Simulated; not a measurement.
MoH3O4F: molecular dynamics

MoH3O4F, computed with UKS r2SCAN-d3bj/def2-SVP.

The geometry comes from this level: PBE0-D4/def2-TZVP. Figures and captions count atoms from 1; the log counts them from 0 in places.

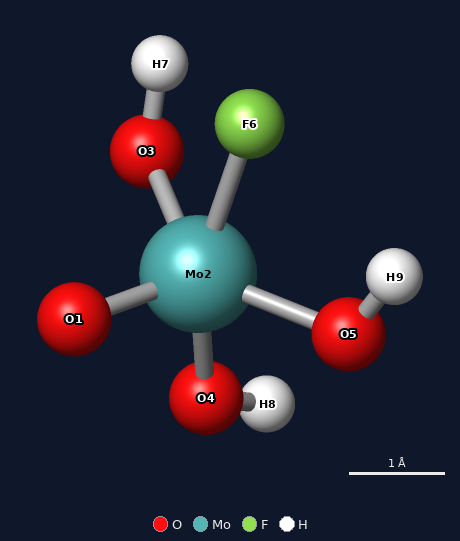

Figure 1. The starting structure (ball-and-stick view, seen at a tilt; atoms are numbered from 1 in the order of the input). Sticks mark near contacts. Bond lengths as drawn: F–Mo 1.91 Å, H–O 0.96 Å and Mo–O 1.66 to 1.88 Å.

Input file:
```yaml
crystal:
  periodic: [false, false, false]
  atoms:
    - {symbol: O, position_ang: [-1.151770, 0.156369, -1.667502]}
    - {symbol: Mo, position_ang: [-0.219404, -0.005260, -0.309582]}
    - {symbol: O, position_ang: [1.517883, -0.540073, -0.793601]}
    - {symbol: O, position_ang: [-0.630401, -1.716439, 0.262943]}
    - {symbol: O, position_ang: [-1.112093, 0.747566, 1.165150]}
    - {symbol: F, position_ang: [0.657007, 1.688694, -0.245778]}
    - {symbol: H, position_ang: [2.184668, 0.149138, -0.870874]}
    - {symbol: H, position_ang: [-0.280658, -2.174177, 1.032795]}
    - {symbol: H, position_ang: [-0.876734, 1.647882, 1.409349]}
basis:
  gaussian: {orbitals: def2-SVP}
magnetization: {spin_polarized: true, initial_magnetization: 0}
hamiltonian: {xc: {name: r2SCAN}, dispersion: d3bj}
md: {timestep: 1 fs, n_steps: 20, ensemble: nvt_nose_hoover, temperature: 500, initial_velocities: maxwell_boltzmann, seed: 242}
```

Command:
```bash
dft run in.yaml --threads 4 --pin off --events-out ev --progress --plain --max-ram 11315MiB
```

Log:
```
Warning: the engine holds no damping parameters fitted to this dispersion correction and functional, so the run takes those fitted to r2scan beside the three-body term, which d3bj leaves out (hamiltonian.dispersion, under Limitations)
Functional definition: r2SCAN
  name "r2SCAN"
  cite "Furness, Kaplan, Ning, Perdew & Sun, J. Phys. Chem. Lett. 11, 8208 (2020) doi:10.1021/acs.jpclett.0c02405"
  cite "Furness, Kaplan, Ning, Perdew & Sun, J. Phys. Chem. Lett. 11, 9248 (2020) doi:10.1021/acs.jpclett.0c03077"
  parent r2scan
  parameter k0 = 0.174
  parameter k1 = 0.065
  parameter a1 = 4.9479
  exchange = r2scan_x(k0 = k0, k1 = k1, a1 = a1)
  correlation = r2scan_c
1197 factors; their error is unknown
mean field evaluation 1: about -12780.0409 eV, gradient 8.0e1 eV
mean field evaluation 2: about -12530.3053 eV, gradient 2.3e2 eV
mean field evaluation 4: about -12800.2885 eV, gradient 2.4e1 eV
mean field evaluation 8: about -12802.4950 eV, gradient 1.1e0 eV
mean field evaluation 16: about -12802.4617 eV, gradient 8.9e-3 eV
mean field -12802.46166564 eV, -470.4817883920 hartree, gradient 7.3e-6 eV, S^2 0.000000; 0 other end points of the search recorded, 0 dependent functions left out
the calculation of the forces begins
reference -12802.46170600 eV, -470.4817898754 hartree; 29, 29 occupied and 87, 87 virtual orbitals, 1197 factors
md step     0: t =     0.00 fs  T =   500.0 K  F+E_penalty+E_count = -12802.51545684 eV  E_kin = 0.452410 eV  conserved = -12802.06304684 eV  (37 SCF iters)
these checks for a lower state are left out or cut short: starts, cluster_reference, orbital_swaps, neighbouring_geometries, increment
1197 factors; their error is unknown
mean field -12802.41044725 eV, -470.4799061508 hartree, gradient 1.9e-5 eV, S^2 0.000000; 0 other end points of the search recorded, 0 dependent functions left out
[... from here on the field's lines of each further geometry are left out, up to the last ...]
md step     1: t =     1.00 fs  T =   450.4 K  F+E_penalty+E_count = -12802.46429426 eV  E_kin = 0.407561 eV  conserved = -12802.05673413 eV  (38 SCF iters, 9 dispersion substeps)
md step     2: t =     2.00 fs  T =   419.6 K  F+E_penalty+E_count = -12802.43335001 eV  E_kin = 0.379640 eV  conserved = -12802.05371887 eV  (38 SCF iters, 9 dispersion substeps)
md step     3: t =     3.00 fs  T =   440.8 K  F+E_penalty+E_count = -12802.46030653 eV  E_kin = 0.398844 eV  conserved = -12802.06149152 eV  (39 SCF iters, 9 dispersion substeps)
md step     4: t =     4.00 fs  T =   423.0 K  F+E_penalty+E_count = -12802.44473728 eV  E_kin = 0.382769 eV  conserved = -12802.06202785 eV  (39 SCF iters, 9 dispersion substeps)
md step     5: t =     5.00 fs  T =   347.9 K  F+E_penalty+E_count = -12802.37113465 eV  E_kin = 0.314744 eV  conserved = -12802.05648803 eV  (39 SCF iters, 9 dispersion substeps)
md step     6: t =     6.00 fs  T =   290.2 K  F+E_penalty+E_count = -12802.31645626 eV  E_kin = 0.262566 eV  conserved = -12802.05403645 eV  (39 SCF iters, 9 dispersion substeps)
md step     7: t =     7.00 fs  T =   288.7 K  F+E_penalty+E_count = -12802.31803262 eV  E_kin = 0.261238 eV  conserved = -12802.05700680 eV  (39 SCF iters, 9 dispersion substeps)
md step     8: t =     8.00 fs  T =   298.1 K  F+E_penalty+E_count = -12802.33132245 eV  E_kin = 0.269766 eV  conserved = -12802.06185729 eV  (39 SCF iters, 9 dispersion substeps)
md step     9: t =     9.00 fs  T =   253.6 K  F+E_penalty+E_count = -12802.28940973 eV  E_kin = 0.229489 eV  conserved = -12802.06032613 eV  (38 SCF iters, 9 dispersion substeps)
md step    10: t =    10.00 fs  T =   188.5 K  F+E_penalty+E_count = -12802.22266592 eV  E_kin = 0.170552 eV  conserved = -12802.05262250 eV  (39 SCF iters, 9 dispersion substeps)
md step    11: t =    11.00 fs  T =   195.1 K  F+E_penalty+E_count = -12802.23216314 eV  E_kin = 0.176500 eV  conserved = -12802.05628253 eV  (39 SCF iters, 9 dispersion substeps)
md step    12: t =    12.00 fs  T =   231.4 K  F+E_penalty+E_count = -12802.27129584 eV  E_kin = 0.209360 eV  conserved = -12802.06270269 eV  (38 SCF iters, 9 dispersion substeps)
md step    13: t =    13.00 fs  T =   210.7 K  F+E_penalty+E_count = -12802.24905627 eV  E_kin = 0.190676 eV  conserved = -12802.05932223 eV  (39 SCF iters, 9 dispersion substeps)
md step    14: t =    14.00 fs  T =   167.6 K  F+E_penalty+E_count = -12802.20494752 eV  E_kin = 0.151638 eV  conserved = -12802.05442033 eV  (39 SCF iters, 9 dispersion substeps)
md step    15: t =    15.00 fs  T =   173.8 K  F+E_penalty+E_count = -12802.21051461 eV  E_kin = 0.157282 eV  conserved = -12802.05451685 eV  (39 SCF iters, 9 dispersion substeps)
md step    16: t =    16.00 fs  T =   228.4 K  F+E_penalty+E_count = -12802.26452241 eV  E_kin = 0.206694 eV  conserved = -12802.05934136 eV  (40 SCF iters, 9 dispersion substeps)
md step    17: t =    17.00 fs  T =   259.6 K  F+E_penalty+E_count = -12802.29577526 eV  E_kin = 0.234863 eV  conserved = -12802.06272737 eV  (39 SCF iters, 9 dispersion substeps)
md step    18: t =    18.00 fs  T =   229.7 K  F+E_penalty+E_count = -12802.26263988 eV  E_kin = 0.207853 eV  conserved = -12802.05692621 eV  (39 SCF iters, 9 dispersion substeps)
md step    19: t =    19.00 fs  T =   219.1 K  F+E_penalty+E_count = -12802.24852280 eV  E_kin = 0.198212 eV  conserved = -12802.05277076 eV  (39 SCF iters, 9 dispersion substeps)
the calculation of the forces begins
reference -12802.25160367 eV, -470.4740687569 hartree; 29, 29 occupied and 87, 87 virtual orbitals, 1197 factors
1197 factors; their error is unknown
mean field evaluation 192: about -12799.1488 eV, gradient 2.9e1 eV
mean field -12802.25156338 eV, -470.4740672763 hartree, gradient 2.2e-5 eV, S^2 0.000000; 1 other end points of the search recorded, 0 dependent functions left out
the calculation of the forces begins
reference -12802.25160367 eV, -470.4740687569 hartree; 29, 29 occupied and 87, 87 virtual orbitals, 1197 factors
md step    20: t =    20.00 fs  T =   273.2 K  F+E_penalty+E_count = -12802.30504443 eV  E_kin = 0.247173 eV  conserved = -12802.06070752 eV  (40 SCF iters, 9 dispersion substeps)
```

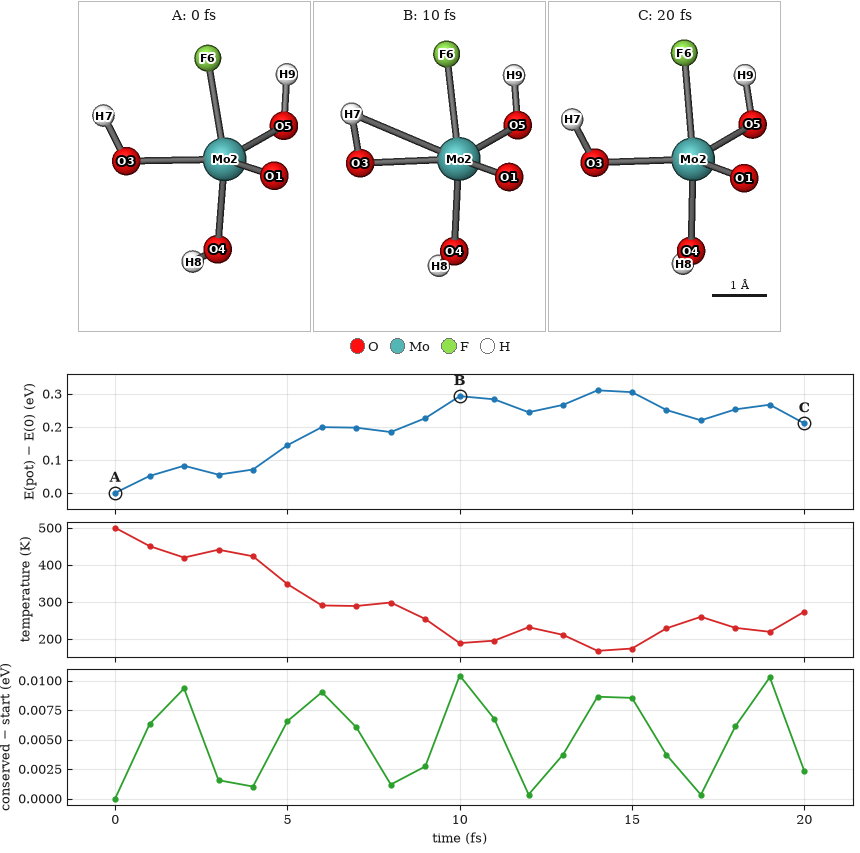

Figure 2. Frames of the molecular dynamics (ball-and-stick, seen at an oblique angle) above the curves, on which the letters mark them. The trajectory kept here has 21 frames over 20 fs. The temperature starts at 500 K, ranges from 168 to 500 K and averages 216 K over the second half. The potential energy ends 0.210 eV above its first value. The conserved quantity stays within 0.01 eV. After an unweighted best fit of the last frame on the first, the root-mean-square displacement is 0.16 Å, and H8 has moved furthest (0.30 Å).

```
Total energy: -12802.30508472 eV, -470.4760341494 hartree
Atom 0 at    -1.170476     0.114900    -1.689344 Å, force     0.796656     0.094009     0.858689 eV/Å
Atom 1 at    -0.194370    -0.014709    -0.316798 Å, force    -0.785463     0.456526    -0.392787 eV/Å
Atom 2 at     1.531250    -0.583416    -0.825698 Å, force    -0.284220     0.501777     0.078691 eV/Å
Atom 3 at    -0.707169    -1.727201     0.284752 Å, force     0.170730     1.271495    -1.600890 eV/Å
Atom 4 at    -1.075588     0.768010     1.152423 Å, force    -0.420375    -0.732062     0.246027 eV/Å
Atom 5 at     0.577562     1.804715    -0.172567 Å, force     0.149193    -1.471392    -0.603993 eV/Å
Atom 6 at     2.186869     0.081798    -1.081238 Å, force     0.150740     0.038062     0.008327 eV/Å
Atom 7 at    -0.658627    -2.106740     1.144714 Å, force     0.132446    -0.554171     1.399911 eV/Å
Atom 8 at    -0.662718     1.552962     1.526811 Å, force     0.090294     0.395757     0.006025 eV/Å
Dipole moment:     0.408268    -0.153662     0.559520 e Å
```

Trajectory as extended XYZ (Å, eV, eV/Å), 11 of the 21 frames kept, from step=0 to step=20:
```
9
Properties=species:S:1:pos:R:3:forces:R:3 step=0 time_fs=0.0 energy=-12802.51546 temperature=500.0
O    -1.1518    0.1564   -1.6675   -0.5168   0.1153  -0.7703
Mo   -0.2194   -0.0053   -0.3096    0.4295   0.0770   0.5313
O     1.5179   -0.5401   -0.7936    0.0097  -0.3188  -0.0504
O    -0.6304   -1.7164    0.2629   -0.1952  -0.1331  -0.1738
O    -1.1121    0.7476    1.1651   -0.2180  -0.2103   0.1189
F     0.6570    1.6887   -0.2458    0.0251   0.0567  -0.0075
H     2.1847    0.1491   -0.8709    0.2830   0.2557  -0.0509
H    -0.2807   -2.1742    1.0328    0.1176  -0.2041   0.2918
H    -0.8767    1.6479    1.4093    0.0651   0.3616   0.1109
9
Properties=species:S:1:pos:R:3:forces:R:3 step=2 time_fs=2.0 energy=-12802.43335 temperature=419.6
O    -1.1510    0.1505   -1.6640   -0.6096   0.1571  -0.9535
Mo   -0.2163   -0.0049   -0.3117    0.2917  -0.3628   0.8796
O     1.5171   -0.5533   -0.7966    0.0110  -0.0331  -0.0255
O    -0.6387   -1.7246    0.2699   -0.8542   1.3824  -2.2594
O    -1.1053    0.7482    1.1581   -0.3931  -0.5225   0.1154
F     0.6479    1.7074   -0.2352    0.0569  -0.2398  -0.1257
H     2.1190    0.1939   -0.8775    0.4532   0.2002  -0.0891
H    -0.3406   -2.1688    1.0222    0.8766  -1.3193   2.2106
H    -0.8456    1.6286    1.4205    0.1675   0.7377   0.2475
9
Properties=species:S:1:pos:R:3:forces:R:3 step=4 time_fs=4.0 energy=-12802.44474 temperature=423.0
O    -1.1517    0.1451   -1.6628   -0.6227   0.1845  -1.0174
Mo   -0.2132   -0.0046   -0.3134    0.1195  -0.7157   1.0720
O     1.5164   -0.5664   -0.7997    0.6016   1.0188  -0.0936
O    -0.6488   -1.7300    0.2723    0.1876   0.0628   0.2168
O    -1.0995    0.7478    1.1515   -0.1687   0.5272   0.5829
F     0.6389    1.7256   -0.2250    0.1105  -0.4576  -0.2312
H     2.0690    0.2441   -0.8874    0.0148  -0.6619  -0.0323
H    -0.3724   -2.2053    1.0817   -0.1012   0.3095  -0.4232
H    -0.8093    1.6337    1.4398   -0.1414  -0.2675  -0.0740
9
Properties=species:S:1:pos:R:3:forces:R:3 step=6 time_fs=6.0 energy=-12802.31646 temperature=290.2
O    -1.1539    0.1401   -1.6640   -0.5141   0.1881  -0.8990
Mo   -0.2099   -0.0046   -0.3147   -0.1223  -0.9600   1.0819
O     1.5171   -0.5772   -0.8030    0.6184   1.4107  -0.0902
O    -0.6585   -1.7350    0.2749    0.6377  -0.5703   1.5475
O    -1.0940    0.7486    1.1462   -0.0569   0.9824   0.8611
F     0.6301    1.7429   -0.2151    0.1493  -0.6691  -0.3268
H     2.0211    0.2706   -0.8986    0.0872  -0.8854  -0.0378
H    -0.4060   -2.2326    1.1295   -0.4843   1.2137  -1.8857
H    -0.7780    1.6302    1.4568   -0.3151  -0.7101  -0.2511
9
Properties=species:S:1:pos:R:3:forces:R:3 step=8 time_fs=8.0 energy=-12802.33132 temperature=298.1
O    -1.1573    0.1355   -1.6674   -0.2843   0.1706  -0.6014
Mo   -0.2068   -0.0050   -0.3156   -0.4451  -1.0848   0.9293
O     1.5192   -0.5848   -0.8065    0.0291   0.7969   0.0351
O    -0.6668   -1.7412    0.2809    0.2962   0.4883   0.0885
O    -1.0888    0.7515    1.1429   -0.3418   0.1698   0.6097
F     0.6216    1.7588   -0.2060    0.1535  -0.9139  -0.4148
H     1.9778    0.2659   -0.9116    0.6987  -0.1217  -0.1576
H    -0.4562   -2.2176    1.1118   -0.0548   0.4166  -0.5185
H    -0.7576    1.6028    1.4653   -0.0515   0.0783   0.0298
9
Properties=species:S:1:pos:R:3:forces:R:3 step=10 time_fs=10.0 energy=-12802.22267 temperature=188.5
O    -1.1613    0.1313   -1.6722    0.0011   0.1445  -0.2225
Mo   -0.2038   -0.0059   -0.3161   -0.7542  -1.0756   0.6760
O     1.5214   -0.5904   -0.8099   -0.3518   0.3848   0.1363
O    -0.6745   -1.7461    0.2867   -0.2399   2.2822  -2.7911
O    -1.0843    0.7548    1.1411   -0.6330  -0.6111   0.3071
F     0.6134    1.7729   -0.1977    0.1509  -1.1298  -0.4891
H     1.9607    0.2560   -0.9305    1.0315   0.3873  -0.2434
H    -0.5078   -2.1895    1.0796    0.5587  -1.1843   2.3081
H    -0.7390    1.5783    1.4751    0.2366   0.8020   0.3185
9
Properties=species:S:1:pos:R:3:forces:R:3 step=12 time_fs=12.0 energy=-12802.27130 temperature=231.4
O    -1.1654    0.1275   -1.6775    0.2664   0.1239   0.1263
Mo   -0.2011   -0.0071   -0.3164   -0.9591  -0.9202   0.3844
O     1.5229   -0.5949   -0.8130    0.0272   1.1410   0.0275
O    -0.6825   -1.7460    0.2868    0.1917   1.2434  -0.9258
O    -1.0813    0.7570    1.1401   -0.3456   0.0454   0.6282
F     0.6056    1.7847   -0.1903    0.1714  -1.2536  -0.5417
H     1.9808    0.2574   -0.9582    0.5539  -0.3525  -0.1065
H    -0.5413   -2.1982    1.1207    0.1586  -0.0969   0.4243
H    -0.7131    1.5803    1.4953   -0.0646   0.0695  -0.0166
9
Properties=species:S:1:pos:R:3:forces:R:3 step=14 time_fs=14.0 energy=-12802.20495 temperature=167.6
O    -1.1689    0.1240   -1.6826    0.4944   0.1070   0.4284
Mo   -0.1987   -0.0088   -0.3165   -1.0773  -0.6461   0.1093
O     1.5244   -0.5966   -0.8160    0.4064   1.6940  -0.1090
O    -0.6901   -1.7428    0.2846    0.5141  -0.0273   1.3663
O    -1.0792    0.7592    1.1406   -0.0298   0.6495   0.9500
F     0.5980    1.7939   -0.1841    0.1894  -1.3398  -0.5783
H     2.0222    0.2458   -0.9899    0.0434  -0.9397   0.0661
H    -0.5680   -2.2112    1.1789   -0.1554   1.1311  -1.8534
H    -0.6896    1.5853    1.5148   -0.3852  -0.6287  -0.3792
9
Properties=species:S:1:pos:R:3:forces:R:3 step=16 time_fs=16.0 energy=-12802.26452 temperature=228.4
O    -1.1711    0.1208   -1.6866    0.6829   0.0933   0.6869
Mo   -0.1968   -0.0107   -0.3165   -1.1211  -0.3099  -0.1262
O     1.5268   -0.5945   -0.8193    0.1461   1.2045  -0.0386
O    -0.6966   -1.7395    0.2852    0.4152   0.2863   0.7901
O    -1.0771    0.7628    1.1433   -0.2117   0.0663   0.6764
F     0.5909    1.8005   -0.1790    0.1789  -1.4373  -0.6044
H     2.0668    0.2009   -1.0196    0.1336  -0.4993   0.0358
H    -0.5997   -2.1848    1.1732   -0.0460   0.7543  -1.2207
H    -0.6794    1.5693    1.5213   -0.1780  -0.1582  -0.1993
9
Properties=species:S:1:pos:R:3:forces:R:3 step=18 time_fs=18.0 energy=-12802.26264 temperature=229.7
O    -1.1718    0.1177   -1.6890    0.7989   0.0866   0.8545
Mo   -0.1954   -0.0127   -0.3166   -1.0344   0.0576  -0.3032
O     1.5295   -0.5895   -0.8227   -0.4742   0.3744   0.1684
O    -0.7021   -1.7353    0.2874    0.1444   1.7457  -2.2250
O    -1.0757    0.7664    1.1477   -0.6181  -0.9715   0.1392
F     0.5841    1.8041   -0.1752    0.1548  -1.5041  -0.6153
H     2.1175    0.1377   -1.0484    0.5413   0.2654  -0.1254
H    -0.6328   -2.1330    1.1278    0.2189  -0.8085   1.8940
H    -0.6753    1.5485    1.5209    0.2684   0.7544   0.2127
9
Properties=species:S:1:pos:R:3:forces:R:3 step=20 time_fs=20.0 energy=-12802.30504 temperature=273.2
O    -1.1705    0.1149   -1.6893    0.7967   0.0940   0.8587
Mo   -0.1944   -0.0147   -0.3168   -0.7855   0.4565  -0.3928
O     1.5312   -0.5834   -0.8257   -0.2842   0.5018   0.0787
O    -0.7072   -1.7272    0.2848    0.1707   1.2715  -1.6009
O    -1.0756    0.7680    1.1524   -0.4204  -0.7321   0.2460
F     0.5776    1.8047   -0.1726    0.1492  -1.4714  -0.6040
H     2.1869    0.0818   -1.0812    0.1507   0.0381   0.0083
H    -0.6586   -2.1067    1.1447    0.1324  -0.5542   1.3999
H    -0.6627    1.5530    1.5268    0.0903   0.3958   0.0060
```

Key numbers:

| quantity | value |
| --- | --- |
| outcome | finished |
| mean temperature over the second half | 216 K |
| trajectory | 20 steps, 20 fs |
| ensemble | nvt_nose_hoover |
| temperature in the input | 500 K |
| time step | 1 fs |
| potential energy (last step) | −12802.3051 eV |
| mean-field energy (last step) | −12802.2516 eV |
| dispersion energy (last step) | −0.0535 eV |
| SCF solution under orbital rotations (last step) | stable |
| largest force (length of the vector) (last step) | 2.052 eV/Å |
| dipole moment (last step) | 3.41 D |
| hardware | 4 threads of Arm Neoverse V2, 23 GiB of memory available, shared host |
| wall time | 98 s (CPU time 6.3 min) |
| peak memory | 0.3 GiB |

Warnings of the run: the dispersion correction has no parameters fitted for this combination and takes those fitted for r2SCAN with other terms. So short a trajectory is not equilibrated. The temperature stays far from the 500 K of the thermostat over the second half: the run isn't equilibrated.
